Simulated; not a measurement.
# AlGaP₂: zone-centre modes as displacements

AlGaP₂ in the tetragonal space group P4̄m2. Drawn are three of the zone-centre modes. The arrows give direction and relative size of each atom's displacement. Modes computed with PBEsol by linear response (a plane-wave cutoff of 420 eV and 8 × 8 × 6 k-points), at the computed lattice constants.

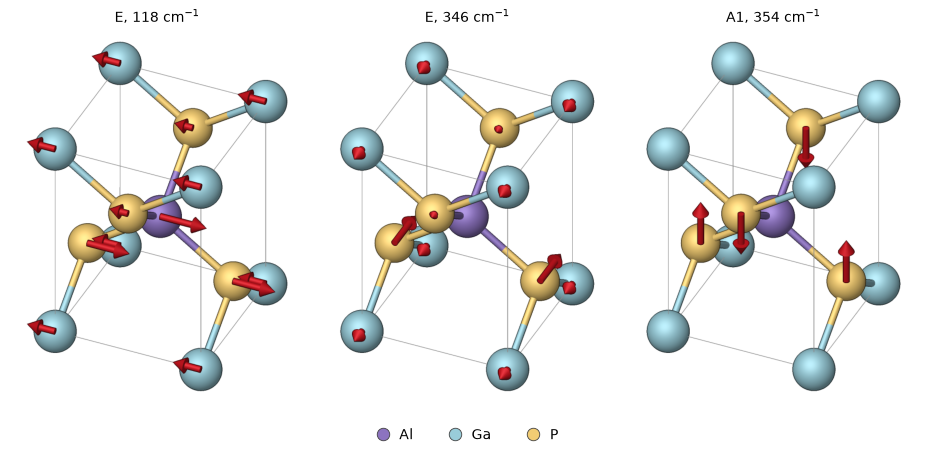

- The E mode at 118 cm⁻¹ is twofold, so the motion can also point elsewhere; in it P has 37 % of the kinetic energy.
- The E mode at 346 cm⁻¹ is twofold, so the motion can also point elsewhere; in it only Ga and P atoms move. It absorbs infrared light.
- The A1 mode at 354 cm⁻¹: the Al atom and the Ga atom stay at rest and the P atoms move. It absorbs no infrared light.
- For polar vibrations these are the transverse frequencies; the longitudinal partner, which the crystal's own electric field lifts, lies higher.

The run says nothing on whether this crystal structure is the stable one.

Measured cost: 95 s on 2 threads of Intel Xeon Platinum 8581C at 2.30GHz (Emerald Rapids), shared host (DFPT phonons, PBEsol, AlGaP2, 4 atoms, k-mesh 8×8×6, cutoff 420 eV).
